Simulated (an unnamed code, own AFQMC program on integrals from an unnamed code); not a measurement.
# WCl (quartet): quantum Monte Carlo beside coupled cluster at distance W1–Cl2 = 2.233 Å, def2-TZVP

How near does AFQMC come to the top of the ladder for WCl (quartet)?

The runs use the unnamed code, Gaussian basis, and an in-house AFQMC program on its integrals; all values are calculated; def2-TZVP, frozen cores.

To be run: PBE (unrestricted); CCSD(T) on ROHF; r2SCAN (unrestricted); PBE0 (unrestricted); B3LYP (unrestricted); CCSDT(Q) on ROHF; wB97M-V (unrestricted); B2PLYP (unrestricted); Phaseless AFQMC, CISD trial on ROHF; Phaseless AFQMC, single-determinant trial on ROHF; CCSD(T) on UHF; Phaseless AFQMC, single-determinant trial on UHF; Free-projection AFQMC, CISD trial on UHF.

9 further runs of the same task are left out: 2 for a known fault of the program, 7 that didn't finish.

### Step 1. The geometry

The geometry derives from a PBE0/def2-TZVP stationary point (not a proven minimum). One bond is set to the value named and the two fragments are kept rigid. No spin-orbit coupling is included. Elements past krypton take def2 core potentials.

2 atoms, charge 0, spin multiplicity 4.

Atoms are counted from 1 here; the program's logs count them from 0.

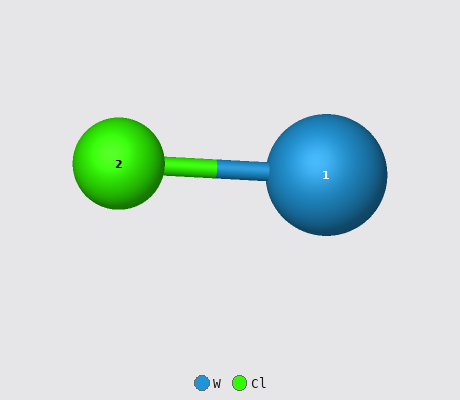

The geometry (tungsten blue, chlorine green); atoms are numbered from 1 in the order of the file.

### Step 2. PBE (unrestricted)

The input, in.yaml:

```yaml
crystal:
  periodic: [false, false, false]
  atoms:
    - {symbol: W, position_ang: [0.000000, 0.000000, 0.000000]}
    - {symbol: Cl, position_ang: [0.000000, 0.000000, 2.233000]}
basis:
  gaussian: {orbitals: def2-TZVP}
magnetization: {spin_polarized: true, initial_magnetization: 3}
hamiltonian: {xc: {name: PBE}}
output: {orbitals: {seedname: orbitals}}
```

Started as:

```sh
$ dft run in.yaml --threads 1 --pin off --events-out ev --progress --plain --max-ram 8192MiB --backend cpu
```

Output:

```text
Functional definition: PBE
  name "PBE"
  cite "Perdew, Burke & Ernzerhof, Phys. Rev. Lett. 77, 3865 (1996) doi:10.1103/PhysRevLett.77.3865"
  parent pbe
  parameter kappa = 0.804
  parameter beta = 0.06672455060314922
  exchange = pbe_x(kappa = kappa, mu = beta*pi^2/3)
  correlation = pbe_c(beta = beta)
580 factors; their error is unknown
mean field evaluation 1: about -14340.2186 eV, gradient 1.5e1 eV
mean field evaluation 2: about -14333.3589 eV, gradient 3.5e1 eV
mean field evaluation 4: about -14341.5981 eV, gradient 5.0e0 eV
mean field evaluation 8: about -14341.7642 eV, gradient 1.3e-1 eV
mean field evaluation 16: about -14341.7591 eV, gradient 1.0e-3 eV
mean field evaluation 32: about -14341.7623 eV, gradient 3.8e-1 eV
mean field evaluation 64: about -14341.5580 eV, gradient 1.1e-5 eV
mean field evaluation 96: about -14341.5580 eV, gradient 2.1e-2 eV
mean field evaluation 128: about -14341.5765 eV, gradient 5.8e-1 eV
mean field evaluation 160: about -14340.6157 eV, gradient 7.8e0 eV
mean field evaluation 192: about -14340.6243 eV, gradient 4.8e-1 eV
mean field -14341.93733334 eV, -527.0564756859 hartree, gradient 2.0e-5 eV, S^2 4.384601; 15 other end points of the search recorded, 0 dependent functions left out
reference -14341.93736485 eV, -527.0564768438 hartree; 17, 14 occupied and 60, 63 virtual orbitals, 580 factors
Total energy: -14341.93736485 eV, -527.0564768438 hartree
```

It took 21 s on 1 thread of AMD EPYC 7R13 (Zen 3), shared host; peak memory 1.6 GiB.

From the report: ⟨S²⟩ of the determinant 4.385 (pure quartet: 3.75). The determinant is far from a pure spin state, so its energy mixes those of several spin states (harmless only where they are near-degenerate, as at dissociation).

### Step 3. CCSD(T) on ROHF

The input, in.yaml:

```yaml
crystal:
  periodic: [false, false, false]
  atoms:
    - {symbol: W, position_ang: [0.000000, 0.000000, 0.000000]}
    - {symbol: Cl, position_ang: [0.000000, 0.000000, 2.233000]}
basis:
  gaussian: {orbitals: def2-TZVP}
magnetization: {spin_polarized: false, initial_magnetization: 3}
correlation: {method: ccsd_t, electrons: outside_noble_gas, hamiltonian_folder: ham}
```

Started as:

```sh
$ dft run in.yaml --threads 1 --pin off --events-out ev --progress --plain --max-ram 24576MiB --backend cuda --devices 0, --max-vram 18GiB
```

Output, shortened:

```text
Functional definition: HF
  name "HF"
  cite "Fock, Z. Phys. 61, 126 (1930) doi:10.1007/BF01340294"
  parent pbe
[...]
587 factors; integrals over basis functions are off by at most 8.0e-4 eV
[...]
mean field -14309.33974060 eV, -525.8585362483 hartree, gradient 2.6e-6 eV, S^2 3.750000; 42 other end points of the search recorded, 0 dependent functions left out
[...]
determinant -14309.33974060 eV, -525.8585362483 hartree, with singles and doubles -14318.10213013 eV, -526.1805481241 hartree
determinant -14309.33399534 eV, -525.8583251139 hartree, with singles and doubles -14318.04624532 eV, -526.1784943952 hartree
determinant -14309.33311882 eV, -525.8582929023 hartree, with singles and doubles -14318.18188355 eV, -526.1834790084 hartree
determinant -14309.33193297 eV, -525.8582493233 hartree, with singles and doubles -14318.02447997 eV, -526.1776945333 hartree
[...]
determinant -14309.33311882 eV, -525.8582929023 hartree, with singles and doubles -14318.20585185 eV, -526.1843598269 hartree
determinant -14309.33193297 eV, -525.8582493233 hartree, with singles and doubles -14318.03508494 eV, -526.1780842587 hartree
determinant -14309.31189689 eV, -525.8575130107 hartree, with singles and doubles -14318.18976157 eV, -526.1837685200 hartree
unrestricted determinant -14310.01955646 eV, -525.8835190203 hartree, S^2 4.5577
9 core orbitals not correlated: weight in the atoms' cores, before any rotation towards them, 0.997 or more for the frozen orbitals, at most 0.002 for the correlated occupied ones
reference -14309.33311882 eV, -525.8582929023 hartree; 8, 5 occupied and 60, 63 virtual orbitals, 587 factors
second order -7.98845204 eV of doubles, -0.06108885 eV of singles
cycle   1  -8.87273237 eV  change    6.6e-7 eV  update   4.7e-6
perturbative correction -0.46172276 eV, -0.0169679984 hartree
Total energy: -14318.66757395 eV, -526.2013278011 hartree
```

It took 54 s on 1 × NVIDIA H100 80GB HBM3 with 1 thread of AMD EPYC 7R13 (Zen 3), shared host; peak host memory 1.6 GiB.

From the report: correlation -9.3345 eV; T1 0.056; largest double amplitude 0.11.

This run also writes the integrals to the folder ham.

### Step 4. r2SCAN (unrestricted)

The input, in.yaml:

```yaml
crystal:
  periodic: [false, false, false]
  atoms:
    - {symbol: W, position_ang: [0.000000, 0.000000, 0.000000]}
    - {symbol: Cl, position_ang: [0.000000, 0.000000, 2.233000]}
basis:
  gaussian: {orbitals: def2-TZVP}
magnetization: {spin_polarized: true, initial_magnetization: 3}
hamiltonian: {xc: {name: r2SCAN}}
```

Started as:

```sh
$ dft run in.yaml --threads 1 --pin off --events-out ev --progress --plain --max-ram 8192MiB --backend cpu
```

Output, shortened:

```text
Functional definition: r2SCAN
  name "r2SCAN"
  cite "Furness, Kaplan, Ning, Perdew & Sun, J. Phys. Chem. Lett. 11, 8208 (2020) doi:10.1021/acs.jpclett.0c02405"
  cite "Furness, Kaplan, Ning, Perdew & Sun, J. Phys. Chem. Lett. 11, 9248 (2020) doi:10.1021/acs.jpclett.0c03077"
  parent r2scan
[...]
580 factors; their error is unknown
[...]
mean field -14346.38787022 eV, -527.2200298996 hartree, gradient 1.1e-5 eV, S^2 4.557115; 9 other end points of the search recorded, 0 dependent functions left out
reference -14346.38788622 eV, -527.2200304877 hartree; 17, 14 occupied and 60, 63 virtual orbitals, 580 factors
Total energy: -14346.38788622 eV, -527.2200304877 hartree
```

It took 52 s on 1 thread of AMD EPYC 7R13 (Zen 3), shared host; peak memory 1.6 GiB.

From the report: ⟨S²⟩ of the determinant 4.557 (pure quartet: 3.75). The determinant is far from a pure spin state, so its energy mixes those of several spin states (harmless only where they are near-degenerate, as at dissociation).

### Step 5. PBE0 (unrestricted)

Edit in.yaml of step 4 so:

```diff
@@ -8,2 +8,3 @@
 magnetization: {spin_polarized: true, initial_magnetization: 3}
-hamiltonian: {xc: {name: r2SCAN}}
+hamiltonian: {xc: {name: PBE0}}
+output: {orbitals: {seedname: orbitals}}
```

The command is unchanged.

Output, shortened:

```text
Functional definition: PBE0
  name "PBE0"
  cite "Adamo & Barone, J. Chem. Phys. 110, 6158 (1999) doi:10.1063/1.478522"
  cite "Perdew, Burke & Ernzerhof, Phys. Rev. Lett. 77, 3865 (1996) doi:10.1103/PhysRevLett.77.3865"
  parent pbe
[...]
668 factors; their error is unknown
[...]
mean field -14341.71632825 eV, -527.0483538986 hartree, gradient 1.8e-5 eV, S^2 4.456108; 11 other end points of the search recorded, 0 dependent functions left out
reference -14341.71635215 eV, -527.0483547769 hartree; 17, 14 occupied and 60, 63 virtual orbitals, 668 factors
Total energy: -14341.71635215 eV, -527.0483547769 hartree
```

Run time: 12 s. Hardware: 1 thread of AMD EPYC 7R13 (Zen 3), shared host; peak memory 1.6 GiB.

From the report: ⟨S²⟩ of the determinant 4.456 (pure quartet: 3.75). The determinant is far from a pure spin state, so its energy mixes those of several spin states (harmless only where they are near-degenerate, as at dissociation).

### Step 6. B3LYP (unrestricted)

Edit in.yaml of step 5 so:

```diff
@@ -8,3 +8,2 @@
 magnetization: {spin_polarized: true, initial_magnetization: 3}
-hamiltonian: {xc: {name: PBE0}}
-output: {orbitals: {seedname: orbitals}}
+hamiltonian: {xc: {name: B3LYP}}
```

The command is unchanged.

Output, shortened:

```text
Functional definition: B3LYP
  name "B3LYP"
  cite "Stephens, Devlin, Chabalowski & Frisch, J. Phys. Chem. 98, 11623 (1994) doi:10.1021/j100096a001"
  cite "Becke, Phys. Rev. A 38, 3098 (1988) doi:10.1103/PhysRevA.38.3098"
  cite "Lee, Yang & Parr, Phys. Rev. B 37, 785 (1988) doi:10.1103/PhysRevB.37.785"
  cite "Vosko, Wilk & Nusair, Can. J. Phys. 58, 1200 (1980) doi:10.1139/p80-159"
[...]
656 factors; their error is unknown
[...]
mean field -14347.12776340 eV, -527.2472204725 hartree, gradient 1.8e-5 eV, S^2 4.264720; 12 other end points of the search recorded, 0 dependent functions left out
reference -14347.12794429 eV, -527.2472271200 hartree; 17, 14 occupied and 60, 63 virtual orbitals, 656 factors
Total energy: -14347.12794429 eV, -527.2472271200 hartree
```

Run time: 13 s. Hardware: 1 thread of AMD EPYC 7R13 (Zen 3), shared host; peak memory 1.6 GiB.

From the report: ⟨S²⟩ of the determinant 4.265 (pure quartet: 3.75). The determinant is far from a pure spin state, so its energy mixes those of several spin states (harmless only where they are near-degenerate, as at dissociation).

### Step 7. CCSDT(Q) on ROHF

Edit in.yaml of step 6 so:

```diff
@@ -7,3 +7,3 @@
   gaussian: {orbitals: def2-TZVP}
-magnetization: {spin_polarized: true, initial_magnetization: 3}
-hamiltonian: {xc: {name: B3LYP}}
+magnetization: {spin_polarized: false, initial_magnetization: 3}
+correlation: {method: ccsdt_q, electrons: outside_noble_gas}
```

Started as:

```sh
$ dft run in.yaml --threads 1 --pin off --events-out ev --progress --plain --max-ram 24576MiB --backend cuda --devices 0, --max-vram 18GiB
```

Output, shortened:

```text
Functional definition: HF
  name "HF"
  cite "Fock, Z. Phys. 61, 126 (1930) doi:10.1007/BF01340294"
  parent pbe
[...]
1019 factors; integrals over basis functions are off by at most 1.4e-7 eV
[...]
mean field -14309.33976563 eV, -525.8585371681 hartree, gradient 2.7e-6 eV, S^2 3.750000; 41 other end points of the search recorded, 0 dependent functions left out
[...]
determinant -14309.33976563 eV, -525.8585371681 hartree, with singles and doubles -14318.10216615 eV, -526.1805494476 hartree
determinant -14309.33401888 eV, -525.8583259787 hartree, with singles and doubles -14318.04627239 eV, -526.1784953899 hartree
determinant -14309.33314657 eV, -525.8582939219 hartree, with singles and doubles -14318.18191223 eV, -526.1834800621 hartree
determinant -14309.33195599 eV, -525.8582501689 hartree, with singles and doubles -14318.02450378 eV, -526.1776954083 hartree
[...]
determinant -14309.33314657 eV, -525.8582939219 hartree, with singles and doubles -14318.20588051 eV, -526.1843608801 hartree
determinant -14309.33195599 eV, -525.8582501689 hartree, with singles and doubles -14318.03510884 eV, -526.1780851369 hartree
determinant -14309.31192305 eV, -525.8575139723 hartree, with singles and doubles -14318.18978951 eV, -526.1837695469 hartree
unrestricted determinant -14310.01958486 eV, -525.8835200638 hartree, S^2 4.5577
9 core orbitals not correlated: weight in the atoms' cores, before any rotation towards them, 0.997 or more for the frozen orbitals, at most 0.002 for the correlated occupied ones
reference -14309.33314657 eV, -525.8582939219 hartree; 8, 5 occupied and 60, 63 virtual orbitals, 1019 factors
second order -7.98847109 eV of doubles, -0.06108849 eV of singles
cycle   1  -8.44762140 eV  change   -4.0e-1 eV  update   1.1e-1
[...]
cycle  51  -9.39663110 eV  change    4.8e-8 eV  update   1.5e-6
perturbative correction -0.03385598 eV, -0.0012441842 hartree
Total energy: -14318.76363364 eV, -526.2048579297 hartree
```

It took 45 s on 1 × NVIDIA H100 80GB HBM3 with 1 thread of AMD EPYC 7R13 (Zen 3), shared host; peak host memory 1.6 GiB.

From the report: correlation -9.4305 eV; T1 0.052; largest double amplitude 0.14.

### Step 8. wB97M-V (unrestricted)

The input, in.yaml:

```yaml
crystal:
  periodic: [false, false, false]
  atoms:
    - {symbol: W, position_ang: [0.000000, 0.000000, 0.000000]}
    - {symbol: Cl, position_ang: [0.000000, 0.000000, 2.233000]}
basis:
  gaussian: {orbitals: def2-TZVP}
magnetization: {spin_polarized: true, initial_magnetization: 3}
hamiltonian: {xc: {name: wB97M-V}}
output: {orbitals: {seedname: orbitals}}
```

Started as:

```sh
$ dft run in.yaml --threads 1 --pin off --events-out ev --progress --plain --max-ram 8192MiB --backend cpu
```

Output, shortened:

```text
Functional definition: wB97M-V
  name "wB97M-V"
  cite "Mardirossian & Head-Gordon, J. Chem. Phys. 144, 214110 (2016) doi:10.1063/1.4952647"
  cite "Becke, J. Chem. Phys. 107, 8554 (1997) doi:10.1063/1.475007"
  cite "Vydrov & Van Voorhis, J. Chem. Phys. 133, 244103 (2010) doi:10.1063/1.3521275"
  # Of w^i u^j: cxij and so on, Table III.
[...]
  gx(w, u) = 1 - cx + cx01*u + cx10*w
  gss(w, u) = css00 + css04*u^4 + css10*w + css20*w^2 + css43*w^4*u^3
  gos(w, u) = cos00 + cos10*w + (cos20 + cos21*u)*w^2 + (cos60 + cos61*u)*w^6
[...]
      + integral(e_c_pw_mod_opposite_spin*gos(b97_w_opposite, b97_u_opposite)) + vv10(b, c)
631 factors; their error is unknown
114 factors; integrals over basis functions are off by at most 4.2e-5 eV
[...]
mean field -14343.00846552 eV, -527.0958390674 hartree, gradient 1.3e-5 eV, S^2 4.146615; 11 other end points of the search recorded, 0 dependent functions left out
reference -14343.00850201 eV, -527.0958404087 hartree; 17, 14 occupied and 60, 63 virtual orbitals, 631 factors
Total energy: -14343.00850201 eV, -527.0958404087 hartree
```

Run time: 55 s. Hardware: 1 thread of AMD EPYC 7R13 (Zen 3), shared host; peak memory 1.6 GiB.

From the report: ⟨S²⟩ of the determinant 4.147 (pure quartet: 3.75).

### Step 9. B2PLYP (unrestricted)

Edit in.yaml of step 8 so:

```diff
@@ -8,3 +8,3 @@
 magnetization: {spin_polarized: true, initial_magnetization: 3}
-hamiltonian: {xc: {name: wB97M-V}}
-output: {orbitals: {seedname: orbitals}}
+hamiltonian: {xc: {name: B2PLYP}}
+correlation: {electrons: outside_noble_gas}
```

Launched as before.

Output, shortened:

```text
Functional definition: B2PLYP
  name "B2PLYP"
  cite "Grimme, J. Chem. Phys. 124, 034108 (2006) doi:10.1063/1.2148954"
  cite "Becke, Phys. Rev. A 38, 3098 (1988) doi:10.1103/PhysRevA.38.3098"
  cite "Lee, Yang & Parr, Phys. Rev. B 37, 785 (1988) doi:10.1103/PhysRevB.37.785"
[...]
587 factors; integrals over basis functions are off by at most 8.0e-4 eV
[...]
mean field -14334.39337911 eV, -526.7792404813 hartree, gradient 2.7e-6 eV, S^2 4.402035; 12 other end points of the search recorded, 0 dependent functions left out
9 core orbitals not correlated: weight in the atoms' cores, before any rotation towards them, 0.998 or more for the frozen orbitals, at most 0.001 for the correlated occupied ones
reference -14334.39349358 eV, -526.7792446883 hartree; 8, 5 occupied and 60, 63 virtual orbitals, 587 factors
second order -9.64683402 eV of doubles, -0.00000000 eV of singles
Total energy: -14336.99813877 eV, -526.8749636333 hartree
```

Wall time 17 s (1 thread of AMD EPYC 7R13 (Zen 3), shared host); peak memory 1.7 GiB.

From the report: ⟨S²⟩ of the determinant 4.402 (pure quartet: 3.75). The determinant is far from a pure spin state, so its energy mixes those of several spin states (harmless only where they are near-degenerate, as at dissociation).

### Step 10. Phaseless AFQMC, CISD trial on ROHF

It reads the integrals that the CCSD(T) run on this determinant wrote.

Started as:

```sh
$ afqmc ham --method phaseless --trial cisd --walkers 3200 --populations 20 --least-time 60 --time-step 0.005 --steps-per-block 50 --equilibration-blocks 40 --max-blocks 4000 --target-error 0.00021 --factor-cut 1e-05 --start spin_pure --seed 6339 --release-times 0.24,0.5,1,1.5 --release-step 0.02 --release-every 3 --taylor-order 6
```

Output:

```text
orbitals 68  electrons 8 5  factors 519 of 587
reference energy -525.85829290 Eh
CCSD correlation -0.32606690 Eh in 25 cycles, weight of the determinant in the CISD state 0.7737
energy of the start -526.184355 Eh
 block  time / (1/Eh)  mean weight  energy / Eh
     1     0.250  0.9998  -526.178770
     2     0.500  0.9998  -526.182450
     3     0.750  1.0000  -526.186331
     4     1.000  1.0000  -526.189696
     5     1.250  1.0000  -526.192208
     6     1.500  0.9998  -526.193981
     7     1.750  1.0000  -526.194625
     8     2.000  0.9997  -526.195642
     9     2.250  0.9999  -526.196233
    10     2.500  0.9998  -526.196975
    13     3.250  1.0001  -526.197938
    16     4.000  0.9997  -526.199844
    19     4.750  1.0000  -526.199056
    22     5.500  1.0002  -526.200604
    25     6.250  0.9998  -526.201149
    28     7.000  1.0003  -526.200141
    31     7.750  0.9999  -526.199948
    34     8.500  1.0000  -526.199719
    37     9.250  0.9998  -526.201083
    40    10.000  1.0000  -526.200825
    43    10.750  1.0000  -526.204348
    46    11.500  0.9995  -526.202960
    49    12.250  0.9997  -526.202244
    52    13.000  1.0000  -526.203002
    55    13.750  1.0000  -526.203115
    58    14.500  1.0004  -526.203332
    61    15.250  1.0002  -526.200583
    64    16.000  1.0000  -526.199445
    67    16.750  0.9998  -526.200611
    70    17.500  1.0003  -526.200378
    73    18.250  1.0001  -526.202145
    76    19.000  0.9997  -526.203627
    79    19.750  1.0002  -526.201340
    82    20.500  1.0000  -526.202432
    85    21.250  0.9996  -526.201453
    88    22.000  0.9994  -526.203252
    91    22.750  1.0002  -526.201101
    94    23.500  1.0002  -526.201687
    97    24.250  0.9998  -526.200131
   100    25.000  0.9998  -526.201168
   103    25.750  0.9994  -526.200703
   106    26.500  1.0002  -526.201384
   109    27.250  0.9999  -526.202132
   112    28.000  1.0000  -526.200069
   115    28.750  0.9998  -526.203032
   118    29.500  0.9999  -526.201995
   121    30.250  0.9998  -526.201068
   124    31.000  0.9999  -526.199705
   127    31.750  1.0003  -526.201295
   130    32.500  1.0000  -526.207366
   133    33.250  1.0000  -526.200581
   136    34.000  0.9999  -526.199286
   139    34.750  1.0000  -526.199814
error from the spread of 20 populations
released: time / (1/Eh)  energy / Eh  error  mean overlap
  0.24  -526.197725  0.004332  0.9982
  0.50  -526.202310  0.000268  0.9958
  1.00  -526.203008  0.000240  0.9939
  1.50  -526.202771  0.000299  0.9954
energy -526.201551 +/- 0.000194 Eh
```

Energy -14318.6736 ± 0.0053 eV. Caveats: constraint bias not in the error.

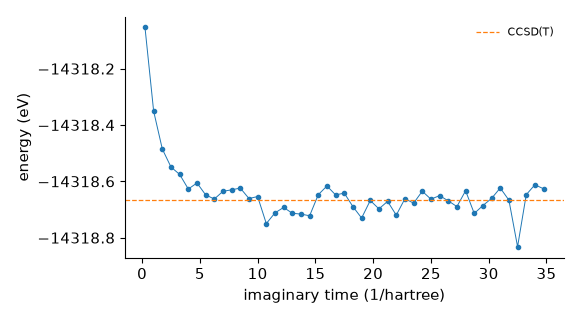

Block energies along the walk.

### Step 11. Phaseless AFQMC, single-determinant trial on ROHF

It reads the integrals that the CCSD(T) run on this determinant wrote.

Started as:

```sh
$ afqmc ham --method phaseless --trial hf --walkers 3200 --populations 20 --least-time 40 --time-step 0.005 --steps-per-block 20 --equilibration-blocks 160 --max-blocks 4000 --target-error 0.0010500000000000002 --factor-cut 1e-05 --start spin_pure --seed 8995 --taylor-order 6
```

Output:

```text
orbitals 68  electrons 8 5  factors 519 of 587
reference energy -525.85829290 Eh
CCSD correlation -0.32606690 Eh in 25 cycles, weight of the determinant in the CISD state 0.7737
energy of the start -525.858295 Eh
 block  time / (1/Eh)  mean weight  energy / Eh
     1     0.100  1.0014  -525.929065
     2     0.200  1.0018  -525.979949
     3     0.300  1.0023  -526.019877
     4     0.400  1.0022  -526.050261
     5     0.500  1.0019  -526.076119
     6     0.600  1.0013  -526.095583
     7     0.700  1.0013  -526.112668
     8     0.800  1.0010  -526.122889
     9     0.900  1.0008  -526.134171
    10     1.000  1.0008  -526.138662
    19     1.900  1.0002  -526.172711
    28     2.800  1.0000  -526.180826
    37     3.700  1.0000  -526.191543
    46     4.600  1.0002  -526.195997
    55     5.500  1.0000  -526.197327
    64     6.400  0.9999  -526.204100
    73     7.300  1.0001  -526.197782
    82     8.200  0.9998  -526.194648
    91     9.100  1.0007  -526.196206
   100    10.000  0.9998  -526.196746
   109    10.900  0.9998  -526.198321
   118    11.800  1.0001  -526.206602
   127    12.700  0.9992  -526.190655
   136    13.600  1.0002  -526.194904
   145    14.500  1.0003  -526.191718
   154    15.400  1.0003  -526.196352
   163    16.300  0.9999  -526.196790
   172    17.200  1.0002  -526.202874
   181    18.100  1.0001  -526.199474
   190    19.000  1.0001  -526.191875
   199    19.900  1.0004  -526.198978
   208    20.800  1.0000  -526.198882
   217    21.700  0.9998  -526.189227
   226    22.600  1.0000  -526.187684
   235    23.500  1.0004  -526.199779
   244    24.400  1.0000  -526.192001
   253    25.300  1.0005  -526.191281
   262    26.200  0.9996  -526.191586
   271    27.100  1.0006  -526.200041
   280    28.000  1.0000  -526.194039
   289    28.900  1.0002  -526.195125
   298    29.800  1.0007  -526.192142
   307    30.700  0.9996  -526.193461
   316    31.600  0.9997  -526.188933
   325    32.500  0.9998  -526.191318
   334    33.400  0.9997  -526.192217
   343    34.300  1.0000  -526.194053
   352    35.200  0.9997  -526.191607
   361    36.100  1.0000  -526.197952
   370    37.000  0.9996  -526.191466
error from the spread of 20 populations
energy -526.194134 +/- 0.001035 Eh
```

Energy -14318.4718 ± 0.0282 eV. Caveats: constraint bias not in the error.

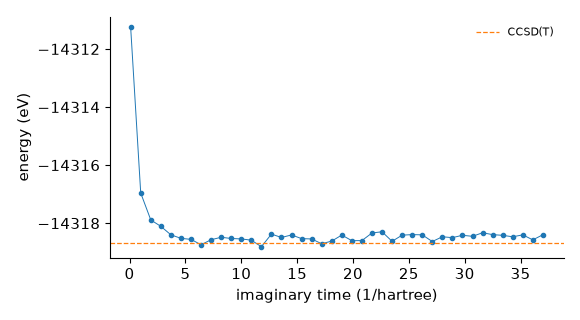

Block energies along the walk.

(Part 1 of 2 ends here.)
